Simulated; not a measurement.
# Run report: Se, single-point calculation

Se (Pbam, 4 atoms in the cell), computed with DFT, PBE, plane waves, PAW, no spin polarisation.

The structure derives from a Materials Project entry. Figures and captions count atoms from 1; the log counts them from 0 in places.

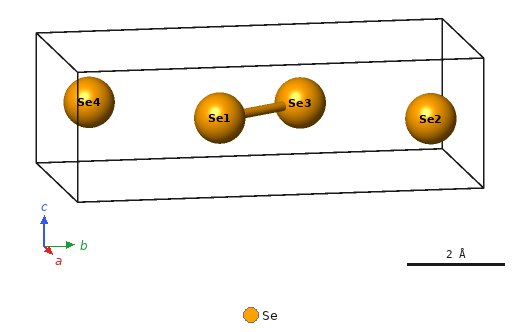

The structure (ball-and-stick view of the cell of the calculation, seen slightly off an axis; atoms are numbered from 1 in the order of the input). Near neighbours in the crystal (not all of them lie inside the picture): Se has 3 Se at 2.40 to 2.74 Å.

The input:
```yaml
crystal:
  lattice:
    - [4.5291173834, 0.0, 0.0]
    - [0.0, 8.5658702212, 0.0]
    - [0.0, 0.0, 2.7385427829]
  atoms:
    - { symbol: Se, position: [0.6518455924, 0.3855158311, 0.5000306139] }
    - { symbol: Se, position: [0.8481544076, 0.8855158311, 0.4999693861] }
    - { symbol: Se, position: [0.3481544076, 0.6144841689, 0.5000306139] }
    - { symbol: Se, position: [0.1518455924, 0.1144841689, 0.4999693861] }
basis:
  ecutwfc: 420
kpoints:
  mp_grid: { grid: [8, 5, 13] }
hamiltonian:
  xc: pbe
scf:
  occupations: { method: gaussian, width: 0.1 }
  lower_state_search: "off"
  n_extra_bands: 8
output:
  forces: true
  eigenvalues: true
  stress: true
```

Machine: 2 threads of Arm Neoverse V1, 24 GiB of memory available, shared host.

Run as:
```bash
dft run input.yaml --threads 2 --pin off --max-ram 5120MiB --backend cpu --events-out ev --progress --plain --runs-dir out
```

Output:
```
scf.n_extra_bands = 8 over 32 filled bands (N_el = 64.0): the run solves 40 bands
Engine: dft, aarch64-unknown-linux-gnu
Pseudopotentials: kind: paw
Pseudopotential: Se, paw, valence charge 16, recommended cutoff 420 eV (normal), Se.paw
Functional definition: PBE
  parameter kappa = 0.804
  parameter beta = 0.06672455060314922
  exchange = pbe_x(kappa = kappa, mu = beta*pi^2/3)
  correlation = pbe_c(beta = beta)
Crystal: 4 atoms, lattice volume = 106.244 Å³
Basis set: ecut = 420 eV, 2087 PW (Γ), exchange–correlation on 64×120×40 points (8 copies of the dense FFT grid, shifted against one another)
Bands: 40, of which v1, the nominal top of the filled ones, is band 32 counted from 1 (31 counted from 0)
Symmetry: 4 space group operations
Space group: P21212 (ITA 18), of the structure as read, at distance tolerance 4.7e-5 Å
k-points: 105 of 520 (time reversal used)
Non-local potential: Se, projectors of the file, l = 0: 2, l = 1: 2, l = 2: 3, l = 3: 1
PAW form: soft (Blöchl's): semilocal exchange-correlation on the pseudo side does not see the compensation charge
PAW one-centre angular grid: Se, 590 points (default); XC on 64 Gauss nodes
Initial density: superposition of atomic densities (neutral atoms: chi_scale 0, normalization atom), corrected by the library's trained network
Initial wavefunctions: pseudopotential atomic-orbital guess
Functional: x = pbe(κ = 0.804, μ = 0.2195149727645171), c = pbe(β = 0.06672455060314922)
SCF iter   1: F=—  HF=-21875.696270 eV  |F-HF|=—  |Δ(HF+E_count)|=         —  Δρ=4.91e-3  dr2=2.97e-2  ethr=1.77e-3  ⟨swp⟩=6.4  Hψ=16570  notcnv=0  defer=37
preconditioner: auto → LDOS  [metal: Δε(μ)=0.003 eV  Ē_g=10.890 eV  σ=0.100 eV  W_gap=0.02  n_scr=22 (ndim 8)  ℏωp=17.6 eV  f_vac=0.097  D(μ)=3.96/eV (n_scr^D=22)  β→1.0]
SCF iter   2: F=—  HF=-21875.688706 eV  |F-HF|=—  |Δ(HF+E_count)|=   7.56e-3  Δρ=2.68e-3  dr2=6.58e-3  ethr=4.64e-5  ⟨swp⟩=2.0  Hψ=6840  notcnv=0  defer=255
SCF iter   3: F=—  HF=-21875.687918 eV  |F-HF|=—  |Δ(HF+E_count)|=   7.88e-4  Δρ=3.38e-4  dr2=1.86e-4  ethr=1.03e-5  ⟨swp⟩=2.0  Hψ=5191  notcnv=0  defer=255
SCF iter   4: F=—  HF=-21875.687942 eV  |F-HF|=—  |Δ(HF+E_count)|=   2.46e-5  Δρ=1.38e-4  dr2=1.68e-5  ethr=2.90e-7  ⟨swp⟩=2.6  Hψ=7378  notcnv=0  defer=255
SCF iter   5: F=—  HF=-21875.687917 eV  |F-HF|=—  |Δ(HF+E_count)|=   2.58e-5  Δρ=3.54e-5  dr2=1.07e-6  ethr=2.63e-8  ⟨swp⟩=2.0  Hψ=5186  notcnv=0  defer=255
SCF iter   6: F=-21875.687918 eV  HF=-21875.687918 eV  |F-HF|=3.91e-8  |Δ(HF+E_count)|=   1.06e-6  Δρ=6.87e-6  dr2=3.44e-8  ethr=1.56e-10  ⟨swp⟩=9.5  Hψ=20386  notcnv=0
SCF 1 converged in 6 iterations: F = -21875.687918 eV  dr2 = 3.44e-8
  greatest PAW one-centre occupation: 1.000 electrons in one spin orbital (limit 2), on the Se atom at site 3 (counted from 0), in its partial waves of l = 2
SCF converged after 6 iterations
Free energy (F): -21875.687918 eV
Harris-Foulkes:  -21875.687918 eV  (|F-HF|=3.91e-8)
Internal energy: -21875.669872 eV  (E = F + TS)
E sigma→0 (E₀):  -21875.678895 eV
Entropy (-TS):   -0.018045 eV (-4.511 meV/atom)
Fermi energy:    7.268001 eV
--- Per-component energies (eV) ---
  E_band       = -1616.345170
  E_kinetic    = 466.492893
  E_local      = -10124.269613  (includes V_loc(G=0)·N_el)
  E_nonlocal   = -2376.935692
  E_hartree    = 4968.837021
  E_xc         = -413.403323
  E_vxc        = -388.043110  (∫ρ·V_xc dr)
  E_paw        = -7648.597319  (= ΣΔE_a)
  E_vpaw       = 868.739509  (= ΣTr[D̂ρ^β])
  E_aug_tail   = -0.002353  (compensation charges beyond the density's cutoff)
  E_ewald      = -6747.791486
  E_smearing   = -0.018045  (= −TS)
  E_closure    = -0.000000  (closes the sum)
  Σ components = -21875.687918   (vs F -21875.687918, Δ=0.00e0)
--- Forces (eV/Å), atoms counted from 1 ---
  atom   1  Se    -0.01043812    -0.03741455    -0.00003164
  atom   2  Se     0.01043812    -0.03741455     0.00003164
  atom   3  Se     0.01043812     0.03741455    -0.00003164
  atom   4  Se    -0.01043812     0.03741455     0.00003164
  max |Σ_I F_I| component: 6.94e-18 eV/Å
--- Stress (GPa, compression-positive) ---
       -0.535684      -0.000000       0.000000
       -0.000000      -0.517430       0.000000
        0.000000       0.000000       1.383581
  P = ⅓ Tr σ = 0.1102 GPa (1.102 kbar)
--- Band table (eV; the first three rows and the last of 105) ---
  k-point 0: bands = ["-41.1127", "-41.1123", "-41.0733", "-41.0732", "-41.0549", "-41.0548", "-41.0524", "-41.0522", "-40.9441", "-40.9428", "-40.9223", "-40.9211", "-40.8936", "-40.8935", "-40.8917", "-40.8916", "-40.8784", "-40.8767", "-40.8618", "-40.8596", "-8.4714", "-7.8987", "-6.0362", "-4.9591", "1.7413", "2.6825", "3.9296", "4.0363", "4.8105", "5.6677", "8.3733", "8.8902", "9.8246", "10.2574", "11.5393", "11.5456", "12.1332", "12.6980", "12.9067", "16.5026"]
  k-point 1: bands = ["-41.1115", "-41.1111", "-41.0739", "-41.0738", "-41.0534", "-41.0533", "-41.0529", "-41.0527", "-40.9440", "-40.9427", "-40.9223", "-40.9211", "-40.8941", "-40.8940", "-40.8923", "-40.8921", "-40.8776", "-40.8759", "-40.8613", "-40.8591", "-8.3775", "-7.8059", "-5.9398", "-4.8635", "1.8245", "2.7656", "4.0182", "4.1271", "4.9019", "5.7550", "8.4566", "8.8485", "8.9704", "9.3299", "10.6683", "11.3511", "11.6493", "12.8185", "13.0135", "16.6639"]
  k-point 2: bands = ["-41.1081", "-41.1077", "-41.0756", "-41.0754", "-41.0543", "-41.0541", "-41.0491", "-41.0491", "-40.9439", "-40.9426", "-40.9222", "-40.9210", "-40.8956", "-40.8955", "-40.8937", "-40.8936", "-40.8753", "-40.8737", "-40.8597", "-40.8577", "-8.1012", "-7.5332", "-5.6555", "-4.5811", "2.0653", "3.0058", "4.2771", "4.3925", "5.1691", "6.0048", "6.9246", "7.4621", "8.6104", "8.9331", "9.1700", "9.6803", "11.9761", "13.1229", "13.3302", "16.8392"]
  k-point 104: bands = ["-41.0923", "-41.0923", "-41.0835", "-41.0835", "-41.0608", "-41.0608", "-41.0296", "-41.0296", "-40.9425", "-40.9425", "-40.9211", "-40.9211", "-40.9030", "-40.9030", "-40.9007", "-40.9007", "-40.8622", "-40.8622", "-40.8509", "-40.8509", "-5.7357", "-5.7357", "-3.1756", "-3.1756", "1.2376", "1.2376", "3.0100", "3.0100", "3.8353", "3.8353", "5.1381", "5.1381", "8.3611", "8.3611", "10.7555", "10.7555", "11.8727", "11.8727", "12.6075", "12.6075"]
```

Key numbers:

```json
{"quantity": "outcome", "value": "converged"}
{"quantity": "space group (tolerance 0.01 Å)", "value": "Pbam (55)"}
{"quantity": "electrons treated", "value": "64"}
{"quantity": "free energy", "value": "−21875.6879 eV"}
{"quantity": "Fermi energy", "value": "7.268 eV"}
{"quantity": "gap on the k-point mesh", "value": "none (metallic)"}
{"quantity": "pressure", "value": "0.11 GPa"}
{"quantity": "largest force (length of the vector)", "value": "0.039 eV/Å"}
{"quantity": "wall time", "value": "21 s (CPU time 41 s)"}
{"quantity": "peak memory", "value": "0.54 GiB"}
```

Notes:

Settings chosen away from the usual ones: scf.lower_state_search set to off; scf.n_extra_bands set to 8; kpoints.mp_grid.grid set to [8, 5, 13] (from [10, 6, 16]). These settings are looser than, or depart from, a standard set-up, so the numbers are not reference values for this system.
